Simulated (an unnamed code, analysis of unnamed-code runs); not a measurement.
# A hop of Cs in Cs2S (Pnma), charge −1

Aim: the barrier of one jump in Cs2S (Pnma) at charge −1: V_Cs hop (3.9 Å). The model is a cell of 48 host atoms with 1 Cs taken out; Cs is the atom that moves.

Main program and level: unnamed code; plane-wave PAW DFT, PBEsol; nudged elastic band between two relaxed defect structures at fixed charge in a uniform background.

### Step 1. The structure

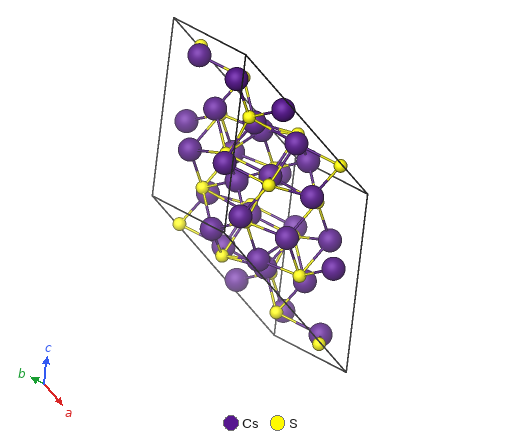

Start, viewed slightly off an axis; caesium purple, sulfur yellow. Some periodic images of atoms are drawn too.

The cell holds 47 atoms: 31 Cs and 16 S. Its edges and angles: a = 14.353 Å, b = 14.353 Å, c = 14.353 Å, α = 107.3°, β = 136.8°, γ = 88.5°. It derives from Cs2S (space group Pnma). Nearest the centre at fractional (0.500, 0.750, 0.750): Cs29 at 1.96 Å, S37 at 2.78 Å, S35 at 2.79 Å, Cs10 at 3.64 Å, Cs16 at 3.65 Å, Cs26 at 4.22 Å, Cs31 at 4.22 Å, Cs6 at 4.60 Å. The cell carries charge −1.

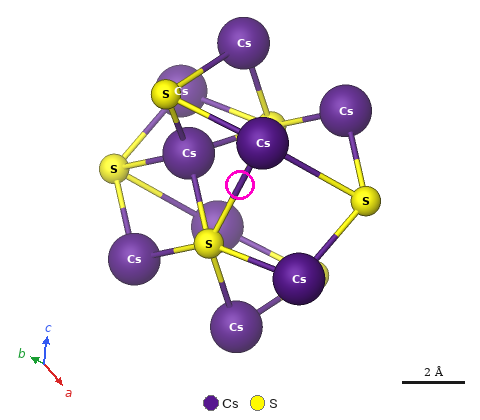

The atoms within 5 Å of the centre. A ring marks the middle of the ideal hop wherever no atom is near it.

The cell's shortest repeat is 10.6 Å.

### Step 2. Relaxation of the start point, charge −1

The ends come first: from an unrelaxed start the top is counted from too high an energy, and the barrier comes out too low. Small random displacements break the symmetry of the ideal sites, so that the defect can distort if it gains by it. The charge of −1 is set by the electron count, and a uniform background keeps the cell neutral.

Input file qm1.start/input.yaml:

```yaml
crystal:
  lattice:
    - [-8.50491852, 5.28657313, 10.28257706]
    - [8.50491852, -5.28657313, 10.28257706]
    - [8.50491852, 5.28657313, -10.28257706]
  atoms:
    - { symbol: Cs, position: [0.03976104, 0.40255727, 0.11279624] }
    - { symbol: Cs, position: [0.03976104, 0.90255727, 0.61279624] }
    - { symbol: Cs, position: [0.53976104, 0.40255727, 0.61279624] }
    - { symbol: Cs, position: [0.53976104, 0.90255727, 0.11279624] }
    - { symbol: Cs, position: [0.46023896, 0.09744273, 0.88720376] }
    - { symbol: Cs, position: [0.46023896, 0.59744273, 0.38720376] }
    - { symbol: Cs, position: [0.96023896, 0.09744273, 0.38720376] }
    - { symbol: Cs, position: [0.96023896, 0.59744273, 0.88720376] }
    - { symbol: Cs, position: [0.46023896, 0.0730352, 0.36279624] }
    - { symbol: Cs, position: [0.46023896, 0.5730352, 0.86279624] }
    - { symbol: Cs, position: [0.96023896, 0.0730352, 0.86279624] }
    - { symbol: Cs, position: [0.96023896, 0.5730352, 0.36279624] }
    - { symbol: Cs, position: [0.03976104, 0.4269648, 0.63720376] }
    - { symbol: Cs, position: [0.03976104, 0.9269648, 0.13720376] }
    - { symbol: Cs, position: [0.53976104, 0.4269648, 0.13720376] }
    - { symbol: Cs, position: [0.53976104, 0.9269648, 0.63720376] }
    - { symbol: Cs, position: [0.33774184, 0.14068012, 0.55293828] }
    - { symbol: Cs, position: [0.33774184, 0.64068012, 0.05293828] }
    - { symbol: Cs, position: [0.83774184, 0.14068012, 0.05293828] }
    - { symbol: Cs, position: [0.83774184, 0.64068012, 0.55293828] }
    - { symbol: Cs, position: [0.16225816, 0.35931988, 0.44706172] }
    - { symbol: Cs, position: [0.16225816, 0.85931988, 0.94706172] }
    - { symbol: Cs, position: [0.66225816, 0.35931988, 0.94706172] }
    - { symbol: Cs, position: [0.66225816, 0.85931988, 0.44706172] }
    - { symbol: Cs, position: [0.16225816, 0.21519644, 0.80293828] }
    - { symbol: Cs, position: [0.16225816, 0.71519644, 0.30293828] }
    - { symbol: Cs, position: [0.66225816, 0.21519644, 0.30293828] }
    - { symbol: Cs, position: [0.33774184, 0.28480356, 0.19706172] }
    - { symbol: Cs, position: [0.33774184, 0.78480356, 0.69706172] }
    - { symbol: Cs, position: [0.83774184, 0.28480356, 0.69706172] }
    - { symbol: Cs, position: [0.83774184, 0.78480356, 0.19706172] }
    - { symbol: S, position: [0.18011895, 0.43293448, 0.00281553] }
    - { symbol: S, position: [0.18011895, 0.93293448, 0.50281553] }
    - { symbol: S, position: [0.68011895, 0.43293448, 0.50281553] }
    - { symbol: S, position: [0.68011895, 0.93293448, 0.00281553] }
    - { symbol: S, position: [0.31988105, 0.06706552, 0.99718447] }
    - { symbol: S, position: [0.31988105, 0.56706552, 0.49718447] }
    - { symbol: S, position: [0.81988105, 0.06706552, 0.49718447] }
    - { symbol: S, position: [0.81988105, 0.56706552, 0.99718447] }
    - { symbol: S, position: [0.31988105, 0.32269659, 0.75281553] }
    - { symbol: S, position: [0.31988105, 0.82269659, 0.25281553] }
    - { symbol: S, position: [0.81988105, 0.32269659, 0.25281553] }
    - { symbol: S, position: [0.81988105, 0.82269659, 0.75281553] }
    - { symbol: S, position: [0.18011895, 0.17730341, 0.24718447] }
    - { symbol: S, position: [0.18011895, 0.67730341, 0.74718447] }
    - { symbol: S, position: [0.68011895, 0.17730341, 0.74718447] }
    - { symbol: S, position: [0.68011895, 0.67730341, 0.24718447] }
total_charge: -1
basis:
  ecutwfc: 420
  xc_grid: 2
hamiltonian:
  xc: pbesol
kpoints:
  mp_grid: { grid: [1, 1, 1] }
scf:
  occupations: { method: fixed }
  max_iter: 60
output:
  forces: true
relax:
  f_tol: 0.015
  max_steps: 70
  random_displacement: { amplitude: 0.03, seed: 6834 }
```

The run is started by

```bash
> dft run input.yaml --threads 4 --pin off --max-ram 7536MiB --backend cpu --events-out ev --progress --plain --runs-dir out
```

Numbers of over 12 decimals in the logs are rounded to 6 here.

The program printed:

```text
[... repeated set-up lines and file paths are left out, and long positions are rounded to six places ...]
The last accepted step is kept in <dir> (removed where the run ends without a failure and the disk answers)
Engine: dft, aarch64-unknown-linux-gnu
Pseudopotentials: kind: paw
Pseudopotential: Cs, paw, valence charge 9, recommended cutoff 420 eV (normal), Cs.paw
Pseudopotential: S, paw, valence charge 6, recommended cutoff 420 eV (normal), S.paw
Functional definition: PBEsol
  exchange = pbesol_x
  correlation = pbesol_c
Crystal: 47 atoms, lattice volume = 1849.296 Å³
Basis set: ecut = 420 eV, 36123 PW (Γ), exchange–correlation on 192×192×192 points (8 copies of the dense FFT grid, shifted against one another)
Bands: 235, of which v1, the nominal top of the filled ones, is band 188 counted from 1 (187 counted from 0)
Symmetry: 1 space group operations
k-points: 1
Non-local potential: Cs, projectors of the file, l = 0: 3, l = 1: 2, l = 2: 2, l = 3: 2
Non-local potential: S, projectors of the file, l = 0: 2, l = 1: 2, l = 2: 2
PAW form: soft (Blöchl's): semilocal exchange-correlation on the pseudo side does not see the compensation charge
PAW frozen core: Cs, regenerated for the run's functional, and the local potential with it (the file was generated under x = pbe(κ = 0.804, μ = 0.219515), c = pbe(β = 0.066725))
PAW frozen core: S, regenerated for the run's functional, and the local potential with it (the file was generated under x = pbe(κ = 0.804, μ = 0.219515), c = pbe(β = 0.066725))
PAW one-centre angular grid: Cs, 194 points (default); XC on 64 Gauss nodes
PAW one-centre angular grid: S, 110 points (default); XC on 64 Gauss nodes
Initial density: superposition of atomic densities (neutral atoms scaled as one to the charged cell's electrons: chi_scale 0, normalization atom), corrected by the library's trained network
Initial wavefunctions: pseudopotential atomic-orbital guess
Functional: x = pbesol(κ = 0.804, μ = 0.123457), c = pbesol(β = 0.046)
SCF iter   1: F=—  HF=-187360.753474 eV  |F-HF|=—  |Δ(HF+E_count)|=         —  Δρ=3.58e-3  dr2=5.06e-1  ethr=1.77e-3  ⟨swp⟩=6.0  Hψ=715  notcnv=0  defer=45
preconditioner: auto → Resta (q_TF=auto, 2.092 Å⁻¹)  ε∞=3.3  [insulator: Δε(μ)=2.048 eV  Ē_g=10.169 eV  n_scr=284 (ndim 8)  ℏωp=15.3 eV  f_vac=0.016  ε∞_Penn≈3.3]
SCF iter   2: F=—  HF=-187360.652000 eV  |F-HF|=—  |Δ(HF+E_count)|=   1.01e-1  Δρ=1.15e-3  dr2=3.76e-2  ethr=1.35e-4  ⟨swp⟩=2.0  Hψ=399  notcnv=0  defer=45
SCF iter   3: F=—  HF=-187360.652090 eV  |F-HF|=—  |Δ(HF+E_count)|=   9.03e-5  Δρ=5.38e-4  dr2=8.12e-3  ethr=9.99e-6  ⟨swp⟩=4.0  Hψ=379  notcnv=0  defer=45
SCF iter   4: F=—  HF=-187360.654786 eV  |F-HF|=—  |Δ(HF+E_count)|=   2.70e-3  Δρ=8.54e-5  dr2=1.98e-4  ethr=2.16e-6  ⟨swp⟩=2.0  Hψ=341  notcnv=0  defer=45
SCF iter   5: F=—  HF=-187360.655458 eV  |F-HF|=—  |Δ(HF+E_count)|=   6.71e-4  Δρ=3.33e-5  dr2=4.49e-5  ethr=5.27e-8  ⟨swp⟩=2.0  Hψ=417  notcnv=0  defer=45
SCF iter   6: F=-187360.655476 eV  HF=-187360.655473 eV  |F-HF|=3.22e-6  |Δ(HF+E_count)|=   1.50e-5  Δρ=1.23e-5  dr2=4.59e-6  ethr=1.50e-9  ⟨swp⟩=3.0  Hψ=958  notcnv=0
SCF 1 converged in 6 iterations: F = -187360.655476 eV  dr2 = 4.59e-6
  greatest PAW one-centre occupation: 0.927 electrons in one spin orbital (limit 2), on the Cs atom at site 21 (counted from 0), in its partial waves of l = 0
relax step   1: F+E_penalty+E_count = -187360.65547573 eV  Δ(F+E_penalty+E_count) = +0.000e0 eV  max|allowed force component| = 4.102e-1 eV/Å  Δτ_max = 0.0000 Å  (6 SCF iters, dr2 threshold 5.63e-6 eV, accepted)
[... the SCF cycles and remarks between the steps are left out from here to the last step ...]
relax step   2: F+E_penalty+E_count = -187361.02543183 eV  Δ(F+E_penalty+E_count) = -3.700e-1 eV  max|allowed force component| = 1.590e-1 eV/Å  Δτ_max = 0.1993 Å  (7 SCF iters, dr2 threshold 1.05e-5 eV, accepted)
relax step   3: F+E_penalty+E_count = -187361.12171437 eV  Δ(F+E_penalty+E_count) = -9.628e-2 eV  max|allowed force component| = 6.033e-2 eV/Å  Δτ_max = 0.2000 Å  (7 SCF iters, dr2 threshold 1.58e-6 eV, accepted)
relax step   4: F+E_penalty+E_count = -187361.12827854 eV  Δ(F+E_penalty+E_count) = -6.564e-3 eV  max|allowed force component| = 3.359e-2 eV/Å  Δτ_max = 0.1335 Å  (6 SCF iters, dr2 threshold 5.24e-7 eV, accepted)
SCF iter   1: F=—  HF=-187361.137550 eV  |F-HF|=—  |Δ(HF+E_count)|=         —  Δρ=5.98e-4  dr2=1.14e-2  ethr=2.57e-5  ⟨swp⟩=5.0  Hψ=524  notcnv=0  defer=45
SCF iter   2: F=—  HF=-187361.135277 eV  |F-HF|=—  |Δ(HF+E_count)|=   2.27e-3  Δρ=2.79e-4  dr2=2.10e-3  ethr=3.03e-6  ⟨swp⟩=2.0  Hψ=301  notcnv=0  defer=45
SCF iter   3: F=—  HF=-187361.135043 eV  |F-HF|=—  |Δ(HF+E_count)|=   2.34e-4  Δρ=6.69e-5  dr2=1.32e-4  ethr=5.60e-7  ⟨swp⟩=3.0  Hψ=329  notcnv=0  defer=45
SCF iter   4: F=—  HF=-187361.135080 eV  |F-HF|=—  |Δ(HF+E_count)|=   3.73e-5  Δρ=1.98e-5  dr2=1.38e-5  ethr=3.51e-8  ⟨swp⟩=2.0  Hψ=377  notcnv=0  defer=42
SCF iter   5: F=—  HF=-187361.135427 eV  |F-HF|=—  |Δ(HF+E_count)|=   3.47e-4  Δρ=5.92e-6  dr2=1.06e-6  ethr=3.66e-9  ⟨swp⟩=2.0  Hψ=349  notcnv=0  defer=42
SCF iter   6: F=—  HF=-187361.135429 eV  |F-HF|=—  |Δ(HF+E_count)|=   1.31e-6  Δρ=1.60e-6  dr2=1.10e-7  ethr=2.82e-10  ⟨swp⟩=2.0  Hψ=347  notcnv=0  defer=42
SCF iter   7: F=-187361.135429 eV  HF=-187361.135429 eV  |F-HF|=2.12e-8  |Δ(HF+E_count)|=   1.66e-7  Δρ=5.17e-7  dr2=1.48e-8  ethr=2.66e-11  ⟨swp⟩=4.0  Hψ=663  notcnv=0
SCF 5 converged in 7 iterations: F = -187361.135429 eV  dr2 = 1.48e-8
relax step   5: F+E_penalty+E_count = -187361.13542870 eV  Δ(F+E_penalty+E_count) = -7.150e-3 eV  max|allowed force component| = 1.313e-2 eV/Å  Δτ_max = 0.0642 Å  (7 SCF iters, accepted)
SCF converged after 7 iterations
Free energy (F): -187361.135429 eV
Harris-Foulkes:  -187361.135429 eV  (|F-HF|=2.12e-8)
Internal energy: -187361.135429 eV  (E = F + TS)
E sigma→0 (E₀):  -187361.135429 eV
Fermi energy:    5.003033 eV
--- Per-component energies (eV) ---
  E_band       = -1304.367666
  E_kinetic    = 6155.200783
  E_local      = -8784.347038  (includes V_loc(G=0)·N_el)
  E_nonlocal   = 1424.336443
  E_hartree    = 3005.636520
  E_xc         = -6928.248809
  E_vxc        = -5357.951182  (∫ρ·V_xc dr)
  E_paw        = -163835.542328  (= ΣΔE_a)
  E_vpaw       = -752.880789  (= ΣTr[D̂ρ^β])
  E_aug_tail   = -0.000015  (compensation charges beyond the density's cutoff)
  E_ewald      = -18403.631134
  E_core_change = 5.460151  (= ΣΔE_core)
  E_smearing   = -0.000000  (= −TS)
  E_closure    = 0.000000  (closes the sum)
  E_deformation_potential = -12.429718  (in the stress; not in F)
  Σ components = -187361.135429   (vs F -187361.135429, Δ=0.00e0)
--- Forces (eV/Å), atoms counted from 1 ---
  atom   1  Cs    -0.00160483     0.00068815    -0.00458518
  atom   2  Cs     0.00270694     0.00016467     0.00080076
  [... 1 atom left out ...]
  atom   4  Cs     0.00189676    -0.00041018     0.00329285
  [... 1 atom left out ...]
  atom   6  Cs     0.00392299     0.00964048     0.00262452
  [... 3 atoms left out ...]
  atom  10  Cs    -0.00138514    -0.00007855     0.00030776
  [... 5 atoms left out ...]
  atom  16  Cs     0.00322989     0.00933929    -0.00126848
  [... 9 atoms left out ...]
  atom  26  Cs     0.00222130     0.00032479    -0.00600312
  [... 2 atoms left out ...]
  atom  29  Cs     0.00133765     0.00048622     0.00876095
  [... 1 atom left out ...]
  atom  31  Cs     0.00149043    -0.00032561     0.00871388
  [... 3 atoms left out ...]
  atom  35  S      0.00462675     0.00130444    -0.00903529
  [... 1 atom left out ...]
  atom  37  S      0.00017491    -0.00868099    -0.00152742
  [... 1 atom left out ...]
  atom  39  S      0.00014382     0.00841756    -0.00110188
  [... 8 atoms left out ...]
  max |Σ_I F_I| component: 4.42e-6 eV/Å
--- Relaxed structure (5 steps of the walk, 5 accepted, 0 SCFs on fresh bases) ---
  F+E_penalty+E_count = -187361.13542870 eV   max|allowed force component| = 1.313e-2 eV/Å
  atoms:
    - { symbol: Cs, position: [0.042052, 0.404223, 0.111785] }
    - { symbol: Cs, position: [0.037706, 0.897018, 0.609040] }
    [... 1 atom left out ...]
    - { symbol: Cs, position: [0.541701, 0.904512, 0.112513] }
    [... 1 atom left out ...]
    - { symbol: Cs, position: [0.482135, 0.609448, 0.421004] }
    [... 3 atoms left out ...]
    - { symbol: Cs, position: [0.460128, 0.569384, 0.859020] }
    [... 5 atoms left out ...]
    - { symbol: Cs, position: [0.559438, 0.915278, 0.658295] }
    [... 9 atoms left out ...]
    - { symbol: Cs, position: [0.162686, 0.714411, 0.301401] }
    [... 2 atoms left out ...]
    - { symbol: Cs, position: [0.357307, 0.779368, 0.703346] }
    [... 1 atom left out ...]
    - { symbol: Cs, position: [0.825741, 0.779396, 0.171826] }
    [... 3 atoms left out ...]
    - { symbol: S, position: [0.685481, 0.947780, 0.011943] }
    [... 1 atom left out ...]
    - { symbol: S, position: [0.307674, 0.560166, 0.486828] }
    [... 1 atom left out ...]
    - { symbol: S, position: [0.822984, 0.560189, 1.002177] }
    [... 8 atoms left out ...]
```

Wall time 37 s (4 threads of Arm Neoverse V2, shared host); peak memory 1.7 GiB; 2.4 min of CPU time.

Relaxation path:

```
step  energy less that of the first step (eV)  largest force component (eV/Å)
   1                                   0.0000                          0.4102
   2                                  -0.3700                          0.1590
   3                                  -0.4662                          0.0603
   4                                  -0.4728                          0.0336
   5                                  -0.4800                          0.0131
```

The atoms that moved most (Å, from the sites as typed, ahead of the random displacement, the mean shift of all atoms taken out):

```
atom      dx      dy      dz  length
Cs14  -0.083  -0.281  -0.142   0.325
Cs16  -0.083   0.279  -0.141   0.323
 Cs6   0.208   0.233  -0.005   0.312
 Cs8   0.207  -0.232  -0.006   0.311
 Cs3   0.256   0.000   0.173   0.309
Cs29  -0.155   0.167   0.074   0.239
Cs31  -0.154  -0.167   0.074   0.239
Cs17  -0.180   0.000  -0.083   0.198
```

Neighbours of Cs29 at the end:

```
atom  distance (Å)
 S37         3.337
 S35         3.387
 S45         3.396
 S33         3.456
Cs10         3.902
Cs26         3.925
 Cs4         4.005
Cs12         4.023
Cs16         4.053
```

Read from the output:

| Quantity | Value |
| --- | --- |
| free energy | -187361.1354 eV |
| largest move from the ideal geometry of this structure, a common shift of the far atoms taken out | 0.3466 Å |

The relaxation gained 0.480 eV and ended with a largest force component of 0.013 eV/Å.

[end of part 1 of 4]

[Logs are printed without paths, hosts, clocks, repeated set-up lines and the standing remarks that a program may print on its own settings, such as how far it seeks lower states.]

[Hosts, paths, dates, database ids (printed as entryN), source tags and the programs' standing remarks are cut or masked in the printed files.]
